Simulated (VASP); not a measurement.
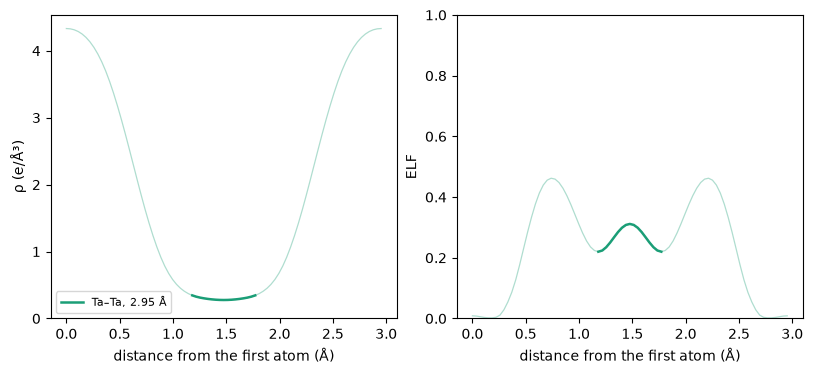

Figure 1: Ta. Valence electron density and ELF along straight lines between neighbouring atoms. Thin, pale parts lie inside the atomic spheres.

Space group Fm-3m.

Computed with Kohn-Sham DFT of a periodic cell, PBEsol, VASP PAW PBE potentials, recommended in VASP 6.6.1.

In a PAW calculation such maps are meaningful between the atoms, not at the nuclei.

**What can be read from the curves?**

Ta–Ta (2.95 Å): the density is about 0.28 e/Å³ at the midpoint; the ELF is about 0.30 at the midpoint.

The PBEsol single point behind this took 78 s of wall time on one MPI rank of Intel Xeon 6975P-C (Granite Rapids). Launch command: `mpirun -np 1 vasp_std > vasp.out`. The host was shared with other jobs, which can slow a run.
